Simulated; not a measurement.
# ZrO₂: how the Seebeck coefficient falls with doping

ZrO₂ in the cubic space group Fm3̄m; a = 5.070 Å. The bands were computed in Quantum ESPRESSO with PBEsol on 16 × 16 × 16 k-points. The Boltzmann equation is solved for rigid bands with a constant relaxation time τ.

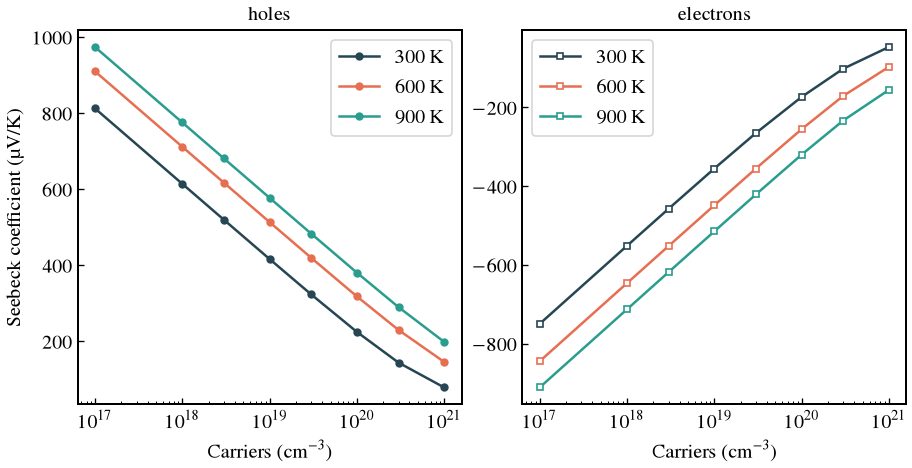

With 10²⁰ carriers per cm³ at 300 K, holes give 224 µV/K and electrons −174 µV/K. The density-of-states masses at 300 K, all valleys counted, are 3.1 m_e for holes and 1.4 m_e for electrons; the heavier side has the larger |S|. Between 10¹⁸ and 10¹⁹ cm⁻³ |S| of holes falls by 198 µV/K, close to (k_B/e) ln 10 = 198 µV/K, the step per tenfold doping when carriers are few enough for Boltzmann statistics. From 10²⁰ to 10²¹ cm⁻³ |S| of holes falls by only 146 µV/K; at the heavier doping the Fermi level lies 0.12 eV inside the band. Heating from 300 to 900 K raises |S| at every doping shown. Spin–orbit coupling is left out; it would split the bands at the edges, which can change the curves for holes most. Pure ZrO₂ takes this form only at high temperature.

Wall times in the study that this comes from, which may hold more runs than are used here (Quantum ESPRESSO's pw.x, PBEsol, ZrO2, 3 atoms, cutoff 84 Ry), all on 8 MPI ranks of Intel Xeon 6975P-C (Granite Rapids), shared host:

| run | k-mesh | dense mesh | runs | wall time |
| --- | --- | --- | --- | --- |
| SCF | 8×8×8 | – | 1 | 3.5 s |
| states at fixed density | 16×16×16 | 16×16×16 | 1 | 5.4 s |
| bands at fixed density | – | – | 3 | 2.5 to 9.2 s each |

Each time is that of one step. Some steps read the files of earlier runs, which need not all be listed here.

[This study's Quantum ESPRESSO runs used version 7.5.]
